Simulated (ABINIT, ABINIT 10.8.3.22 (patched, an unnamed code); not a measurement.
**AlAs (F-43m): bands and cutoff in G0W0 with ABINIT**

Wanted: a converged G0W0 gap of AlAs (F-43m), or an estimate of the limit.

Program: ABINIT 10.8.3.22 (patched build). Level of theory: LDA and many-body steps on it, plane waves. Results are calculated unless marked as measured.

### 1. The starting structure

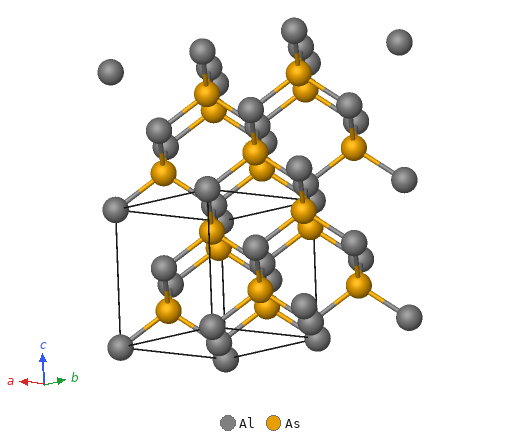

The cell as given, from a free direction (aluminium grey, arsenic orange). 1×2×2 cells are drawn. This picture shows the conventional cell, with its axes. Bonds to atoms that aren't drawn are left out. Some periodic images of atoms are drawn too.

The cell and positions come from the Crystallography Open Database and are kept as given unless a step says otherwise.

### 2. Empty states on the mesh, 4×4×4 mesh, 90 bands

This step: ABINIT 10.8.3.22 (patched build); DFT, LDA, plane waves, norm-conserving pseudopotentials.

The sums over transitions need many empty states on a uniform mesh; this step solves for them.

Contents of run.abi:

```
acell 3*1.0 Angstrom
rprim 
  0.000000000000 2.830400000000 2.830400000000
  2.830400000000 0.000000000000 2.830400000000
  2.830400000000 2.830400000000 -0.000000000000
ntypat 2
znucl 13 33
natom 2
typat 1 2
xred 
  0.000000000000 0.000000000000 0.000000000000
  0.250000000000 0.250000000000 0.250000000000
pp_dirpath "pseudos"
pseudos "Al.upf, As.upf"
ecut 34
ngkpt 4 4 4
nshiftk 1
shiftk 0 0 0
kptopt 1
chksymbreak 0
iscf -2
irdden 1
istwfk *1
nband 90
nbdbuf 8
tolwfr 1e-09
nstep 60
prtvol 0
indata_prefix "in"
outdata_prefix "out"
tmpdata_prefix "tmp"
```

The run is started by

```bash
$ abinit run.abi > log
```

Numbers of over 12 decimals in the logs are rounded to 6 here.

The program printed:

```text
.Version 10.8.3.22 of ABINIT. v10.8.2 released Aug 2026.

 Symmetries : space group F-4 3 m (#216); Bravais cF (face-center cubic)
[... echo of the input left out ...]
== DATASET  1 ==================================================================
-   mpi_nproc: 1, omp_nthreads: -1 (-1 if OMP is not activated)

--- !DatasetInfo
iteration_state: {dtset: 1, }
dimensions: {natom: 2, nkpt: 8, mband: 90, nsppol: 1, nspinor: 1, nspden: 1, mpw: 2914, }
cutoff_energies: {ecut:  34.0, pawecutdg:  -1.0, }
[...]
2.61986    2.75124    2.75124    2.75124    2.75196    2.75196    2.90838    2.90838
   2.90838    2.98024    2.98024    2.98024    2.99050    2.99050    3.04423    3.04423
   3.04426    3.06113
 prteigrs : prtvol=0 or 1, do not print more k-points.

== END DATASET(S) ==============================================================
================================================================================

 -outvars: echo values of variables after computation  --------
            nband          90
             nkpt           8
          spgroup         216
 [... the other variables as echoed above ...]

 Calculation completed.
```

The job ended after 38 s (1 MPI rank of Arm Neoverse V2, shared host; peak memory 0.09 GiB).

Numbers from this step:

```
gap                                                           : 1.351 eV
k of the valence top                                          : 0, 0, 0
k of the conduction bottom                                    : 0.5, 0.5, 0
least direct gap                                              : 1.835 eV
k points computed                                             : 8
lowest point of the top converged band, above the valence top : 70.1548 eV
```

On this mesh the gap is 1.351 eV.

The density comes from a self-consistent run that is not shown.

### 3. Screening, 4×4×4 mesh, 18 bands, screening to 62.6 eV

The RPA dielectric matrix is built and inverted for each q.

This step: RPA screening on LDA, plane waves, norm-conserving pseudopotentials.

Changes to run.abi since step 2:

```diff
@@ -20,10 +20,11 @@
 chksymbreak 0
-iscf -2
-irdden 1
 istwfk *1
-nband 90
-nbdbuf 8
-tolwfr 1e-09
-nstep 60
-prtvol 0
+occopt 1
+irdwfk 1
+optdriver 3
+nband 18
+ecuteps 2.3
+inclvkb 2
+awtr 1
+symchi 1
 indata_prefix "in"
```

The run is started by

```bash
$ abinit run.abi > log
```

The program printed:

```text
.Version 10.8.3.22 of ABINIT. v10.8.2 released Aug 2026.

 Symmetries : space group F-4 3 m (#216); Bravais cF (face-center cubic)
[... echo of the input left out ...]
== DATASET  1 ==================================================================
-   mpi_nproc: 1, omp_nthreads: -1 (-1 if OMP is not activated)

--- !DatasetInfo
iteration_state: {dtset: 1, }
dimensions: {natom: 2, nkpt: 8, mband: 18, nsppol: 1, nspinor: 1, nspden: 1, mpw: 2914, }
cutoff_energies: {ecut:  34.0, pawecutdg:  -1.0, }
electrons: {nelect:   1.80000000E+01, charge:   0.00000000E+00, occopt:   1.00000000E+00, tsmear:   1.00000000E-02, }

 SCREENING: Calculation of the susceptibility and dielectric matrices

 Based on a program developped by R.W. Godby, V. Olevano, G. Onida, and L. Reining.
 Incorporated in ABINIT by V. Olevano, G.-M. Rignanese, and M. Torrent.
.Using double precision arithmetic ; gwpc =  8

[... cell and pseudopotentials left out ...]
--------------------------------------------------------------------------------

 ==== K-mesh for the wavefunctions ====
 Number of points in the irreducible wedge :     8
[... list of points left out ...]
 Together with 24 symmetry operations and time-reversal symmetry
 yields    64 points in the full Brillouin Zone.

 ==== Q-mesh for the screening function ====
 Number of points in the irreducible wedge :     8
[... list of points left out ...]
 Together with 24 symmetry operations and time-reversal symmetry
 yields    64 points in the full Brillouin Zone.

 setmesh: FFT mesh size selected  =    25x   25x   25
          total number of points  =        15625

 vcoul_init : cutoff-mode = AUXILIARY_FUNCTION
 q-points for optical limit:   1
     1)      0.000010    0.000020    0.000030

- screening: taking advantage of time-reversal symmetry
- Maximum band index for partially occupied states nbvw = 9
- Remaining bands to be divided among processors   nbcw = 9
- Number of bands treated by each node ~9

 Number of electrons calculated from density =   18.0000; Expected =   18.0000
 average of density, n =  0.058817
 r_s =    1.5952
 omega_plasma =   23.3941 [eV]

 calculating chi0 at frequencies [eV] :
  1    0.000000E+00    0.000000E+00
  2    0.000000E+00    2.339413E+01

--------------------------------------------------------------------------------
  q-point number  1        q = ( 0.000000, 0.000000, 0.000000) [r.l.u.]
--------------------------------------------------------------------------------
[... chi0 elements left out ...]
 For q-point:  0.000010 0.000020 0.000030
  dielectric constant =  15.5542
  dielectric constant without local fields =  17.5015

  Average fulfillment of the sum rule on Im[epsilon] for q-point    1 :     13.84  [%]
[... wings left out ...]
  q-point number  2        q = ( 0.250000, 0.000000, 0.000000) [r.l.u.]
--------------------------------------------------------------------------------
[... chi0 elements left out ...]
  Average fulfillment of the sum rule on Im[epsilon] for q-point    2 :     36.36  [%]

 [... 6 further q-points ...]
```

Run time: 4.1 s. Hardware: 1 MPI rank; peak memory 0.14 GiB.

Numbers from this step:

| Item | Value |
| --- | --- |
| ε∞ with local fields, on this mesh, along the program's q direction | 15.55 |
| the same without local fields | 17.50 |
| plasma frequency | 23.39 eV |
| plane waves in the screening matrix | 59 |

Local fields lower ε∞ by 11 %. On a Γ-centred mesh this coarse the value itself is usually too large, while a short band sum pulls it down.

### 4. 18 bands, 62.6 eV

The self-energy is evaluated for the states that the input lists, and the levels follow from it, in one-shot runs by the linearised quasiparticle equation.

This step: G0W0 on LDA, plane waves, norm-conserving pseudopotentials.

Changes to run.abi since step 3:

```diff
@@ -23,8 +23,17 @@
 irdwfk 1
-optdriver 3
+optdriver 4
 nband 18
+gwcalctyp 0
+ecutsigx 34
+symsigma 1
+nkptgw 2
+kptgw 
+  0.0000000000 0.0000000000 0.0000000000
+  0.5000000000 0.5000000000 0.0000000000
+bdgw 
+  7 13
+  8 11
 ecuteps 2.3
-inclvkb 2
-awtr 1
-symchi 1
+irdscr 1
+ppmodel 1
 indata_prefix "in"
```

The run is started by

```bash
$ abinit run.abi > log
```

The program printed:

```text
.Version 10.8.3.22 of ABINIT. v10.8.2 released Aug 2026.

 Symmetries : space group F-4 3 m (#216); Bravais cF (face-center cubic)
[... echo of the input left out ...]
== DATASET  1 ==================================================================
-   mpi_nproc: 1, omp_nthreads: -1 (-1 if OMP is not activated)

--- !DatasetInfo
iteration_state: {dtset: 1, }
dimensions: {natom: 2, nkpt: 8, mband: 18, nsppol: 1, nspinor: 1, nspden: 1, mpw: 2914, }
cutoff_energies: {ecut:  34.0, pawecutdg:  -1.0, }
electrons: {nelect:   1.80000000E+01, charge:   0.00000000E+00, occopt:   1.00000000E+00, tsmear:   1.00000000E-02, }

 SIGMA: Calculation of the GW corrections

 Based on a program developped by R.W. Godby, V. Olevano, G. Onida, and L. Reining.
 Incorporated in ABINIT by V. Olevano, G.-M. Rignanese, and M. Torrent.
.Using double precision arithmetic ; gwpc =  8

[... cell and pseudopotentials left out ...]
--------------------------------------------------------------------------------

 ==== K-mesh for the wavefunctions ====
 Number of points in the irreducible wedge :     8
[... list of points left out ...]
 Together with 24 symmetry operations and time-reversal symmetry
 yields    64 points in the full Brillouin Zone.

 ==== Q-mesh for screening function ====
 Number of points in the irreducible wedge :     8
[... list of points left out ...]
 Together with 24 symmetry operations and time-reversal symmetry
 yields    64 points in the full Brillouin Zone.

 vcoul_init : cutoff-mode = AUXILIARY_FUNCTION
 q-points for optical limit:   1
     1)      0.000010    0.000020    0.000030
 setmesh: FFT mesh size selected  =    40x   40x   40
          total number of points  =        64000

 Number of electrons calculated from density =   18.0000; Expected =   18.0000
 average of density, n =  0.058817
 r_s =    1.5952
 omega_plasma =   23.3941 [eV]

 === KS Band Gaps ===
  >>>> For spin  1
   Minimum direct gap =   1.8347 [eV], located at k-point      :   0.0000  0.0000  0.0000
   Fundamental gap    =   1.3509 [eV], Top of valence bands at :   0.0000  0.0000  0.0000
                                       Bottom of conduction at :   0.5000  0.5000  0.0000
 SIGMA fundamental parameters:
 PLASMON POLE MODEL  1
 number of plane-waves for SigmaX                 2891
 number of plane-waves for SigmaC and W             59
 number of plane-waves for wavefunctions          2891
 number of bands                                    18
 number of independent spin polarizations            1
 number of spinorial components                      1
 number of k-points in IBZ                           8
 number of q-points in IBZ                           8
 number of symmetry operations                      24
 number of k-points in BZ                           64
 number of q-points in BZ                           64
 number of frequencies for dSigma/dE                 9
 frequency step for dSigma/dE [eV]                0.25
 number of omega for Sigma on real axis              0
 max omega for Sigma on real axis  [eV]           0.00
 zcut for avoiding poles [eV]                     0.10

 EPSILON^-1 parameters (SCR file):
 dimension of the eps^-1 matrix on file             59
 dimension of the eps^-1 matrix used                59
 number of plane-waves for wavefunctions          2891
 number of bands                                    18
 number of q-points in IBZ                           8
 number of frequencies                               2
 number of real frequencies                          1
 number of imag frequencies                          1

 matrix elements of self-energy operator (all in [eV])

 Perturbative Calculation

--- !SelfEnergy_ee
iteration_state: {dtset: 1, }
kpoint     : [   0.000,    0.000,    0.000, ]
spin       : 1
KS_gap     :    1.835
QP_gap     :    2.931
Delta_QP_KS:    1.097
data: !SigmaeeData |
     Band     E0 <VxcDFT>   SigX SigC(E0)      Z dSigC/dE  Sig(E)    E-E0       E
        7   3.709 -12.770 -15.317   2.585   0.795  -0.258 -12.740   0.030   3.739
        8   3.709 -12.770 -15.317   2.585   0.795  -0.258 -12.740   0.030   3.739
        9   3.709 -12.770 -15.317   2.585   0.795  -0.258 -12.740   0.030   3.739
       10   5.544 -11.842  -7.656  -2.780   0.801  -0.248 -10.715   1.127   6.670
       11   7.973  -9.499  -4.835  -3.122   0.796  -0.256  -8.271   1.228   9.201
       12   7.973  -9.499  -4.835  -3.122   0.796  -0.256  -8.271   1.228   9.201
       13   7.973  -9.499  -4.835  -3.122   0.796  -0.256  -8.271   1.228   9.201

--- !SelfEnergy_ee
iteration_state: {dtset: 1, }
kpoint     : [   0.500,    0.500,    0.000, ]
spin       : 1
KS_gap     :    3.523
QP_gap     :    4.592
Delta_QP_KS:    1.068
data: !SigmaeeData |
     Band     E0 <VxcDFT>   SigX SigC(E0)      Z dSigC/dE  Sig(E)    E-E0       E
        8   1.536 -11.442 -14.619   2.961   0.776  -0.288 -11.609  -0.168   1.369
        9   1.536 -11.442 -14.619   2.961   0.776  -0.288 -11.609  -0.168   1.369
       10   5.060  -8.534  -4.576  -2.844   0.809  -0.236  -7.633   0.901   5.961
       11   5.922  -9.156  -5.076  -2.745   0.808  -0.237  -8.076   1.079   7.001

== END DATASET(S) ==============================================================
================================================================================

 -outvars: echo values of variables after computation  --------
           etotal      0.0000000000E+00
            nband          18
             nkpt           8
          spgroup         216
 [... the other variables as echoed above ...]

 Calculation completed.
```

Elapsed: 2.7 s, on 1 MPI rank; peak memory 0.17 GiB.

Numbers from this step:

```
G0W0 gap on the points computed              : 2.222 eV
starting gap on the mesh                     : 1.351 eV
k of the valence top                         : 0, 0, 0
k of the conduction bottom                   : 0.5, 0.5, 0
Z at the valence top                         : 0.795
Z at the conduction bottom                   : 0.809
least direct G0W0 gap on the computed points : 2.931 eV
```

The gap on the mesh goes from 1.35 eV to 2.22 eV, a correction of +0.87 eV.

### 5. Screening, 4×4×4 mesh, 39 bands, screening to 114.3 eV

This step: RPA screening on LDA, plane waves, norm-conserving pseudopotentials.

Changes to run.abi since step 4:

```diff
@@ -23,17 +23,8 @@
 irdwfk 1
-optdriver 4
-nband 18
-gwcalctyp 0
-ecutsigx 34
-symsigma 1
-nkptgw 2
-kptgw 
-  0.0000000000 0.0000000000 0.0000000000
-  0.5000000000 0.5000000000 0.0000000000
-bdgw 
-  7 13
-  8 11
-ecuteps 2.3
-irdscr 1
-ppmodel 1
+optdriver 3
+nband 39
+ecuteps 4.2
+inclvkb 2
+awtr 1
+symchi 1
 indata_prefix "in"
```

The run is started by

```bash
$ abinit run.abi > log
```

The program printed:

```text
.Version 10.8.3.22 of ABINIT. v10.8.2 released Aug 2026.

 Symmetries : space group F-4 3 m (#216); Bravais cF (face-center cubic)
[... echo of the input left out ...]
== DATASET  1 ==================================================================
-   mpi_nproc: 1, omp_nthreads: -1 (-1 if OMP is not activated)

--- !DatasetInfo
iteration_state: {dtset: 1, }
dimensions: {natom: 2, nkpt: 8, mband: 39, nsppol: 1, nspinor: 1, nspden: 1, mpw: 2914, }
cutoff_energies: {ecut:  34.0, pawecutdg:  -1.0, }
electrons: {nelect:   1.80000000E+01, charge:   0.00000000E+00, occopt:   1.00000000E+00, tsmear:   1.00000000E-02, }

 SCREENING: Calculation of the susceptibility and dielectric matrices

 Based on a program developped by R.W. Godby, V. Olevano, G. Onida, and L. Reining.
 Incorporated in ABINIT by V. Olevano, G.-M. Rignanese, and M. Torrent.
.Using double precision arithmetic ; gwpc =  8

[... cell and pseudopotentials left out ...]
--------------------------------------------------------------------------------

 ==== K-mesh for the wavefunctions ====
 Number of points in the irreducible wedge :     8
[... list of points left out ...]
 Together with 24 symmetry operations and time-reversal symmetry
 yields    64 points in the full Brillouin Zone.

 ==== Q-mesh for the screening function ====
 Number of points in the irreducible wedge :     8
[... list of points left out ...]
 Together with 24 symmetry operations and time-reversal symmetry
 yields    64 points in the full Brillouin Zone.

 setmesh: FFT mesh size selected  =    27x   27x   27
          total number of points  =        19683

 vcoul_init : cutoff-mode = AUXILIARY_FUNCTION
 q-points for optical limit:   1
     1)      0.000010    0.000020    0.000030

- screening: taking advantage of time-reversal symmetry
- Maximum band index for partially occupied states nbvw = 9
- Remaining bands to be divided among processors   nbcw = 30
- Number of bands treated by each node ~30

 Number of electrons calculated from density =   18.0000; Expected =   18.0000
 average of density, n =  0.058817
 r_s =    1.5952
 omega_plasma =   23.3941 [eV]

 calculating chi0 at frequencies [eV] :
  1    0.000000E+00    0.000000E+00
  2    0.000000E+00    2.339413E+01

--------------------------------------------------------------------------------
  q-point number  1        q = ( 0.000000, 0.000000, 0.000000) [r.l.u.]
--------------------------------------------------------------------------------
[... chi0 elements left out ...]
 For q-point:  0.000010 0.000020 0.000030
  dielectric constant =  15.6257
  dielectric constant without local fields =  17.5351

  Average fulfillment of the sum rule on Im[epsilon] for q-point    1 :     37.81  [%]
[... wings left out ...]
  q-point number  2        q = ( 0.250000, 0.000000, 0.000000) [r.l.u.]
--------------------------------------------------------------------------------
[... chi0 elements left out ...]
  Average fulfillment of the sum rule on Im[epsilon] for q-point    2 :     48.57  [%]

 [... 6 further q-points ...]
```

Run time: 13 s. Hardware: 1 MPI rank; peak memory 0.17 GiB.

This step gave:

* ε∞ with local fields, on this mesh, along the program's q direction: 15.63
* the same without local fields: 17.54
* plasma frequency: 23.39 eV
* plane waves in the screening matrix: 137

(Continued in part 2 of 2.)

[Paths, hosts, dates, memory and timing lines, banners, echoed tables and standing remarks are left out of the program output.]

[Logs are printed without paths, hosts, clocks, repeated set-up lines and the standing remarks that a program may print on its own settings, such as how far it seeks lower states.]

[Runs of the session that timed out or met a known fault of the program may be left out.]

[Hosts, paths, dates, database ids (printed as entryN), source tags and the programs' standing remarks are cut or masked in the printed files.]

[G0W0 gaps are taken among the corrected bands and points alone; a level outside them can change the order at an edge.]

[Where the unnamed code stands beside ABINIT at settings called matched, ABINIT's density can come from a denser mesh and the files from another edition; pairs whose starting gaps differed by over 0.03 eV were left out, so agreement reads better than it is.]
